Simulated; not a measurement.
# KCl: states at the band edges and the Seebeck coefficient

Sylvite (KCl) (space group Fm3̄m, No. 225); a = 6.293 Å. Bands from Quantum ESPRESSO (LDA, 16 × 16 × 16 k-points) were interpolated to a fine mesh. Transport follows from them with one relaxation time τ for all states and with bands that stay as they are when carriers are added.

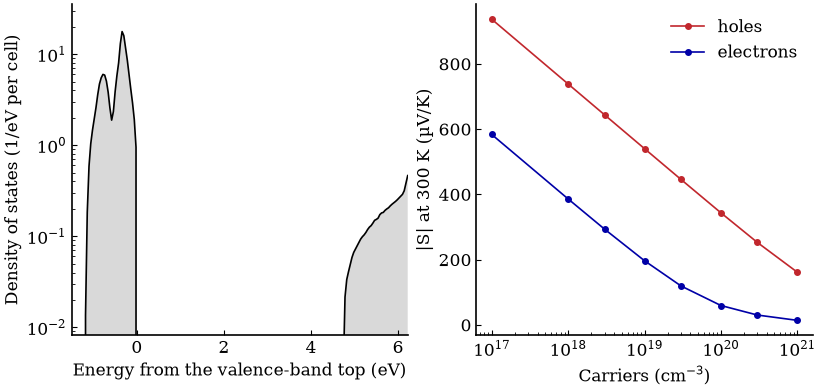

The computed gap is 4.74 eV; gaps from LDA are as a rule too small. Within 0.3 eV of the edges of the gap the cell has 1.7 states below and 0.014 above, both spins counted. Where an edge holds more states, the same number of carriers leaves the Fermi level further out of the band, so |S| is larger for holes: 344 against 60 µV/K for electrons at 10²⁰ cm⁻³. A crystal with so wide a gap can hardly be doped like this; the curves show what its bands alone would give.

Measured cost of this study's runs, whether or not they are used above (Quantum ESPRESSO's pw.x, LDA, KCl, 2 atoms, cutoff 74 Ry), all on 4 MPI ranks of AMD EPYC 7R32 (Zen 2), shared host:

| run | k-mesh | dense mesh | wall time |
| --- | --- | --- | --- |
| SCF | 6×6×6 | – | 4.5 s |
| states at fixed density | 16×16×16 | 16×16×16 | 33 s |
| bands at fixed density | – | – | 22 s |

Each time is that of one step. Some steps read the files of earlier runs, which need not all be listed here.

[This study's Quantum ESPRESSO runs used version 7.5.]
